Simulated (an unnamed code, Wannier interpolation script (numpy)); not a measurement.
# CuPd: Hall response under strain, part 2 of 2

How sensitive is the Hall response of CuPd to the lattice?

unnamed code; PBE, plane waves, spinors with spin–orbit coupling; Wannier interpolation.

So far, spin Hall conductivity: step 4 (interpolation on dense meshes) 452; step 7 (sums over the zone) 507.

## (8) The state with spin–orbit coupling, the unnamed code

Level of this step: PBE plane-wave DFT on spinors with spin-orbit coupling, PAW potentials (unnamed code).

The cell is changed (volume strain -0.060, counted from the unstrained cell), and the chain is run anew.

The cell differs from the one that the last finished run ended in (c 4.356 → 4.103 Å; other edges change by under 0.2 %).

File input.yaml:

```yaml
crystal:
  lattice:
    - [1.48635245, -2.15212129, 0.0]
    - [1.48635245, 2.15212129, 0.0]
    - [0.0, 0.0, 4.10250564]
  atoms:
    - { symbol: Cu, position: [0.0, 0.0, 0.0] }
    - { symbol: Pd, position: [0.5, 0.5, 0.5] }
kpoints:
  mp_grid: { grid: [9, 9, 5] }
  band_path:
    path:
      - [0.0, 0.0, 0.0]
      - [-0.5, 0.5, 0.0]
      - [-0.369247732, 0.630752268, 0.0]
      - [0.369247732, 0.369247732, 0.0]
      - [0.0, 0.0, 0.0]
      - [0.0, 0.0, 0.5]
    npoints: 15
scf:
  occupations: { method: fermi_dirac, width: 0.05 }
  n_extra_bands: 17
  max_iter: 120
hamiltonian:
  xc: pbe
magnetization:
  noncollinear: true
  spin_orbit: true
output:
  write_bands: true
  eigenvalues: true
checkpoint:
  write: ck
```

On the command line:

```console
> dft run input.yaml --threads 4 --pin off --max-ram 9216MiB --backend cpu --events-out ev --progress --plain --runs-dir out
```

Numbers of over 12 decimals in the logs are rounded to 6 here.

Output:

```text
[...]
Crystal: 2 atoms, lattice volume = 26.246 Å³
Basis set: ecut = 420 eV, 503 PW (Γ)
Bands: 54, of which v1, the nominal top of the filled ones, is band 37 counted from 1 (36 counted from 0)
Symmetry: 8 space group operations + 8 with time reversal
[...]
k-points: 75 of 405
Projection manifold: j_resolved (fully-relativistic pseudo-atomic orbitals)
[...]
k-point 0: bands = [... 33 lower, 17.5251, 17.8453, 17.8453, 18.6438, 18.6438, 19.5801, 19.5801, 25.8188, ... 13 higher]
  k-point 1: bands = [... 33 lower, 17.3970, 17.7967, 17.7967, 18.1062, 18.1062, 18.3237, 18.3237, 27.9480, ... 13 higher]
  k-point 2: bands = [... 33 lower, 17.0601, 17.1713, 17.1713, 17.5040, 17.5040, 17.8467, 17.8467, 31.7532, ... 13 higher]
  k-point 74: bands = [... 33 lower, 17.5058, 18.9928, 18.9928, 21.3349, 21.3349, 23.1194, 23.1194, 25.2406, ... 13 higher]
[key lines of the parts left out:]
SCF converged after 10 iterations
Magnetization: |M| = 0.0000 μB,  M = (+0.0000, +0.0000, +0.0000) μB
Free energy (F): -13600.487380 eV
Fermi energy:    18.623688 eV
```

Wall time 4.4 s (4 threads of Intel Xeon Platinum 8559C (Emerald Rapids), shared host); peak memory 0.64 GiB; 16 s of CPU time.

This step gave:

```yaml
fermi_energy: 18.62 eV
```

The run, held to time reversal, converged; its Fermi energy lies at 18.62 eV on this program's zero.

## (9) Wannier functions

The Wannier step is made anew for this run.

Trial orbitals: Cu 4s, Cu 4p, Cu 3d, Pd 5s, Pd 5p and Pd 4d (36 spinor functions). The windows are counted from the Fermi energy of the run before: outer to 44.7 eV above it, frozen to 3.0 eV.

input.yaml, the sections that differ from step 8:

```yaml
kpoints:
  mp_grid: { grid: [9, 9, 5] }
checkpoint:
  read: ck
output:
  wannier:
    kmesh: [6, 6, 4]
    projections:
      - { species: Cu, l: s, shell: 4 }
      - { species: Cu, l: p, shell: 4 }
      - { species: Cu, l: d, shell: 3 }
      - { species: Pd, l: s, shell: 5 }
      - { species: Pd, l: p, shell: 5 }
      - { species: Pd, l: d, shell: 4 }
    seedname: w
    disentanglement: { window: [10.32, 63.34], frozen_window: [10.32, 21.62] }
# crystal, scf, hamiltonian, magnetization: as in step 8
```

Output:

```text
[...]
Crystal: 2 atoms, lattice volume = 26.246 Å³
Basis set: ecut = 420 eV, 503 PW (Γ)
Bands: 54, of which v1, the nominal top of the filled ones, is band 37 counted from 1 (36 counted from 0)
Symmetry: 8 space group operations + 8 with time reversal
[...]
k-points: 75 of 405
Projection manifold: j_resolved (fully-relativistic pseudo-atomic orbitals)
[...]
k-point 0: bands = [... 33 lower, 17.5251, 17.8453, 17.8453, 18.6438, 18.6438, 19.5801, 19.5801, 25.8188, ... 13 higher]
  k-point 1: bands = [... 33 lower, 17.3970, 17.7967, 17.7967, 18.1062, 18.1062, 18.3237, 18.3237, 27.9480, ... 13 higher]
  k-point 2: bands = [... 33 lower, 17.0601, 17.1713, 17.1713, 17.5040, 17.5040, 17.8467, 17.8467, 31.7532, ... 13 higher]
  k-point 74: bands = [... 33 lower, 17.5058, 18.9928, 18.9928, 21.3349, 21.3349, 23.1194, 23.1194, 25.2406, ... 13 higher]
[key lines of the parts left out:]
SCF converged after 3 iterations
Magnetization: |M| = 0.0000 μB,  M = (+0.0000, +0.0000, +0.0000) μB
Free energy (F): -13600.487380 eV
Fermi energy:    18.623681 eV
```

The job ended after 19 s (4 threads; peak memory 1.1 GiB).

The run wrote the overlaps, projections and energies for the next step.

## (10) Interpolation on dense meshes

The script again builds its own model from the overlaps and sums it.

File berry.in:

```
seed = w
model = projections
fermi_energy = 18.62369
temperature = 300
threads = 4
electrons = 21
meshes = 18 18 12  42 42 28  60 60 40
reduce_mesh = true
outer_window = 10.32 61.83
frozen_window = 10.32 21.62
subspace_iterations = 15
spread_steps = 150
start = atomic
l_leaves_out = 2 5  # p shells of the metals
broadening = 0.2
bands_file = bands.tsv
path = 0 0 0  -0.5 0.5 0  -0.36924773 0.63075227 0  0.36924773 0.36924773 0  0 0 0  0 0 0.5
check_window = 1.5
```

On the command line:

```console
> python berry.py berry.in
```

Output:

```text
Wannier interpolation of Berry-phase quantities

 bands 86, functions 36, k-points 144 (6 6 4), neighbours 8
 states in the outer window: 60 to 68; frozen: 20 to 24
 subspace: Omega_I = 22.1100 A^2 after 15 iterations; least singular value of the projections 4.10e-02; spread descent 45 steps; share on the trial orbitals 0.9905
 total spread 35.9586 A^2
   n      centre (A)                     spread (A^2)
   1    0.0000    0.0000    0.0000     1.2678
   2    0.0000    0.0000    0.0000     1.2678
   3    0.0000    0.0000    0.0000     1.5083
   4    0.0000    0.0000    0.0000     1.5083
   5    0.0000    0.0000    0.0000     1.4723
   6    0.0000    0.0000    0.0000     1.4723
[...]
sums are averaged over 16 operations of the point group (8 with time reversal)
 Fermi level of the model for 21 electrons at 300 K: 18.6436 eV (+20 meV from the typed one)

 bands on the path within 1.5 eV of the Fermi level: miss against the run's own, r.m.s. 5.1 meV, largest 31 meV (1238 levels)
 model ready after 17 s

 anomalous Hall conductivity at the Fermi level (S/cm)
   mesh            T = 0: yz          zx          xy    |  T: yz          zx          xy       seconds   points summed
   18   18   12          0.0         0.0         0.0  |         0.0         0.0         0.0       2.6      3888
   42   42   28          0.0         0.0         0.0  |         0.0         0.0         0.0       5.8      9216
   60   60   40          0.0         0.0         0.0  |         0.0         0.0         0.0      16.3     26784
 mesh 18 18 12: spin Hall z:xy x:yz y:zx     423.3     595.5     405.5; orbital    -396.7    -319.8     262.3; Nernst   0.000   0.000   0.000
 mesh 42 42 28: spin Hall z:xy x:yz y:zx     451.5     602.4     508.7; orbital    -330.9    -486.3     239.9; Nernst   0.000   0.000   0.000
 mesh 60 60 40: spin Hall z:xy x:yz y:zx     436.3     581.8     456.7; orbital    -318.4    -341.4     246.7; Nernst   0.000   0.000   0.000
 largest part removed by the averaging on the shifted mesh 18 18 12 (noise of model and mesh): ahc 0, shc 18, ohc 56

 at the Fermi level, T = 300 K: states below 20.999, density of states 0.820 /eV a cell
[...]
plasma energies xx yy zz (eV):    6.660    7.066    5.944
[...]
spin Hall conductivity ((hbar/e) S/cm); rows current, columns field
   x         0.0        0.0        0.0
             0.0        0.0      581.8
             0.0     -553.4        0.0
   y         0.0        0.0     -486.8
             0.0        0.0        0.0
           456.7        0.0        0.0
   z         0.0      436.3        0.0
          -447.8        0.0        0.0
             0.0        0.0        0.0
 orbital (atom-centred) Hall conductivity ((hbar/e) S/cm); rows current, columns field
   x         0.0        0.0        0.0
             0.0        0.0     -341.4
             0.0      -21.8        0.0
   y         0.0        0.0      194.6
             0.0        0.0        0.0
           246.7        0.0        0.0
   z         0.0     -318.4        0.0
            62.1        0.0        0.0
             0.0        0.0        0.0
[...]
done after 42 s
```

Elapsed: 42 s, on 4 threads; peak memory 0.69 GiB.

The model follows the run's bands within 1.5 eV of the Fermi energy to 5.1 meV r.m.s. and 31 meV at worst, inside the 50 and 400 meV that were set as limits.

On the meshes from coarse to fine the spin Hall component z:xy at 300 K reads 423, 452 and 436 (hbar/e) S/cm. The last step changes it by about 3 %.

## (11) The runs together

```csv
run,spin Hall conductivity ((hbar/e) S/cm),"miss along the path near the Fermi energy, r.m.s. (eV)",core-minutes
unstrained,452,0.00470,4.5
axial strain +0.040,507,0.00799,4.5
volume strain -0.060,436,0.00506,4.4
```

The runs together, line x:yz. The spin Hall conductivity, x:yz by shift of the Fermi energy, zero at the neutral filling; values in (hbar/e) S/cm:

```csv
shift of the Fermi energy (eV),unstrained,axial strain +0.040,volume strain -0.060
-1.50,565,631,477
-1.25,777,506,801
-1.00,1360,1140,1487
-0.75,1518,1426,1410
-0.50,958,971,908
-0.25,669,677,674
0.00,587,470,582
0.25,421,303,550
0.50,302,218,321
0.75,198,168,212
1.00,110,126,81.9
1.25,89.1,54.9,93.3
1.50,78.9,71,84.7
```

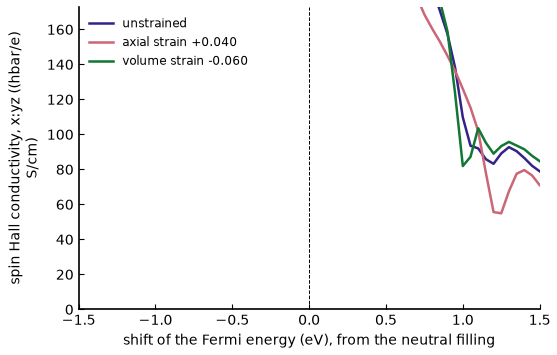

Spin Hall conductivity, x:yz, plotted against shift of the Fermi energy.

The three components z:xy, x:yz and y:zx, in (ħ/e) S/cm:

```
                 run  z:xy  x:yz  y:zx
          unstrained   452   587   434
 axial strain +0.040   507   470   391
volume strain -0.060   436   582   457
```

## (12) Results

```json
{
  "spin Hall conductivity z:xy, unstrained": "452 (hbar/e) S/cm",
  "spin Hall conductivity z:xy, axial strain +0.040": "507 (hbar/e) S/cm",
  "spin Hall conductivity z:xy, volume strain -0.060": "436 (hbar/e) S/cm"
}
```

In words: The component that moves most, x:yz, spans 470 to 587 (ħ/e) S/cm over the 3 runs whose values stand, and z:xy spans 436 to 507. Atoms moved with the cell and were not relaxed. The key l_leaves_out is set in some of the runs alone, so the orbital Hall values in their logs rest on different operators. Axial strain changes the main axis by the stated share at fixed volume. Only the intrinsic part is computed; wherever there are carriers, scattering adds side-jump and skew parts of either sign. The cell comes from a database of computed structures and need not be a phase that has been made.

[Logs and program files are shortened in this print: banners, set-up blocks, solver, clock and traceback lines can be left out without a mark of their own.]

[Logs are printed without paths, hosts, clocks, repeated set-up lines and the standing remarks that a program may print on its own settings, such as how far it seeks lower states.]

[Hosts, paths, dates, database ids (printed as entryN), source tags and the programs' standing remarks are cut or masked in the printed files.]

[Where a cell is said to come from a database of computed structures, the database is the Materials Project.]

[Lattice constants of own cells that a recipe calls measured were typed without a cited source.]
